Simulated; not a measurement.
Single-point calculation of C3H7FZn

- system: C3H7FZn, multiplicity 9, SMILES C[CH](C)[Zn][F]
- method: UKS B2GP-PLYP/def2-mTZVP

Some settings of this run were made unusual or wrong on purpose. The geometry comes from this level: PBE0-D4/def2-TZVP.

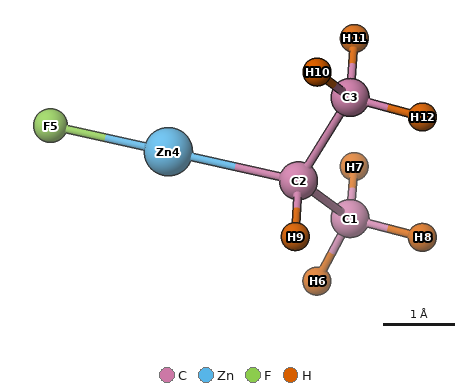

*The input geometry (ball-and-stick view, seen at a tilt; atoms are numbered from 1 in the order of the input). Sticks mark near contacts.*

Bond lengths as drawn: C–C 1.53 Å, C–H 1.09 to 1.10 Å, C–Zn 1.94 Å and F–Zn 1.76 Å.

**Input file**
```yaml
crystal:
  periodic: [false, false, false]
  atoms:
    - {symbol: C, position_ang: [-1.227282, -0.472432, 0.451250]}
    - {symbol: C, position_ang: [0.074977, 0.304768, 0.287858]}
    - {symbol: C, position_ang: [1.249976, -0.633043, 0.030051]}
    - {symbol: Zn, position_ang: [-0.066183, 1.687135, -1.068642]}
    - {symbol: F, position_ang: [-0.193714, 2.941278, -2.294907]}
    - {symbol: H, position_ang: [-2.072613, 0.172743, 0.702478]}
    - {symbol: H, position_ang: [-1.491206, -1.021883, -0.456933]}
    - {symbol: H, position_ang: [-1.131391, -1.213701, 1.254768]}
    - {symbol: H, position_ang: [0.268689, 0.849576, 1.219427]}
    - {symbol: H, position_ang: [2.204796, -0.104586, -0.024732]}
    - {symbol: H, position_ang: [1.129121, -1.191733, -0.902476]}
    - {symbol: H, position_ang: [1.331629, -1.373422, 0.835959]}
basis:
  gaussian: {orbitals: def2-mTZVP, fitting: {mean_field: def2-universal-jkfit}, final_grid: {core_spheres: 8, valence_spheres: 7, degree: 23}}
magnetization: {spin_polarized: true, initial_magnetization: 8}
hamiltonian: {xc: {name: B2GP-PLYP}}
scf: {lower_state_search: light}
```

Command:
```bash
dft run in.yaml --threads 4 --pin off --events-out ev --progress --plain --max-ram 11315MiB
```

**The program's output**
```
Functional definition: B2GP-PLYP
  name "B2GP-PLYP"
  cite "Karton, Tarnopolsky, Lamère, Schatz & Martin, J. Phys. Chem. A 112, 12868 (2008) doi:10.1021/jp801805p"
  cite "Becke, Phys. Rev. A 38, 3098 (1988) doi:10.1103/PhysRevA.38.3098"
  cite "Lee, Yang & Parr, Phys. Rev. B 37, 785 (1988) doi:10.1103/PhysRevB.37.785"
  parameter a = 0.65
  parameter c = 0.36
  exchange = (1 - a)*b88_x + a*exact_x
  correlation = (1 - c)*lyp_c + c*(mp2_os + mp2_ss)
692 factors; integrals over basis functions are off by at most 1.6e0 eV
mean field evaluation 1: about -54239.4254 eV, gradient 8.0e1 eV
mean field evaluation 2: about -54239.4239 eV, gradient 8.0e1 eV
mean field evaluation 4: about -54218.6199 eV, gradient 1.2e2 eV
mean field evaluation 8: about -54299.4385 eV, gradient 1.3e1 eV
mean field evaluation 16: about -54301.1556 eV, gradient 2.1e-1 eV
mean field evaluation 32: about -54301.1618 eV, gradient 1.1e-4 eV
mean field evaluation 64: about -54301.1589 eV, gradient 5.8e-2 eV
mean field evaluation 96: about -54291.3192 eV, gradient 2.8e1 eV
mean field evaluation 128: about -54297.6207 eV, gradient 6.8e0 eV
mean field evaluation 160: about -54301.1617 eV, gradient 5.4e-2 eV
mean field -54301.16175426 eV, -1995.5308878195 hartree, gradient 3.9e-9 eV, S^2 20.014839; 8 other end points of the search recorded, 0 dependent functions left out
9 core orbitals not correlated: weight in the atoms' cores, before any rotation towards them, 1.000 or more for the frozen orbitals, at most 0.000 for the correlated occupied ones
reference -54301.16192730 eV, -1995.5308941787 hartree; 27, 19 occupied and 94, 102 virtual orbitals, 692 factors
second order -32.96660981 eV of doubles, -0.00000000 eV of singles
Total energy: -54313.02990683 eV, -1995.9670343821 hartree
```

**Outcome**

| quantity | value |
| --- | --- |
| outcome | converged |
| total energy | −54313.0299 eV |
| mean-field energy | −54301.1619 eV |
| ⟨S²⟩ | 20.015 |
| SCF solution under orbital rotations | stable |
| hardware | 4 threads of Arm Neoverse V2, 23 GiB of memory available, shared host |
| wall time | 34 s (CPU time 2.1 min) |
| peak memory | 0.5 GiB |

The input was spoiled on purpose: spin. The run converged all the same; its numbers are those of the faulty input and shouldn't be used.
